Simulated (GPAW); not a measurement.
# What local fields do to KCl

Sylvite (KCl), space group Fm3̄m (No. 225), with a = 6.293 Å. GPAW computed the response with LDA, in the random-phase approximation with local fields, on a mesh of 14 × 14 × 14 k-points, with Lorentzian lines of 0.20 eV full width, widened afterwards by a Gaussian of 0.30 eV to dampen the ripples of the k-mesh.

An outer field makes the electrons answer unevenly within the cell, and that unevenness acts back on them. Leaving it out gives the dashed curve.

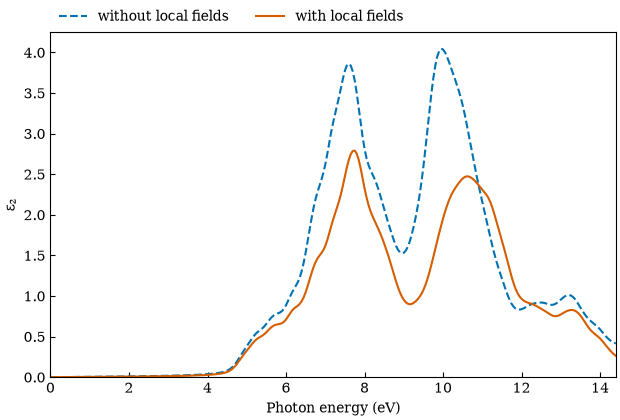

Local fields take the electrons' dielectric constant ε∞ from 2.69 to 2.27, a change of −15.7 %. Over the range shown they shrink the area under ε₂ by 26 %.

Weak waves in the curves can still stem from the k-mesh. No excitons are included, and in a crystal with so wide a gap they dominate the measured onset. LDA as a rule gives too small a gap, so direct absorption probably starts at a higher energy in the real crystal.

Measured cost of this study's runs, whether or not they are used above (GPAW, LDA, KCl, 2 atoms, cutoff 450 eV), all on 1 thread of Arm Neoverse V1, shared host:

| run | k-mesh | local-field cutoff | wall time |
| --- | --- | --- | --- |
| SCF | 6×6×6 | – | 5.4 s |
| states at fixed density | 14×14×14 | – | 3.6 min |
| dielectric function | 14×14×14 | 120 eV | 36 s |

Each time is that of one step. Some steps read the files of earlier runs, which need not all be listed here.
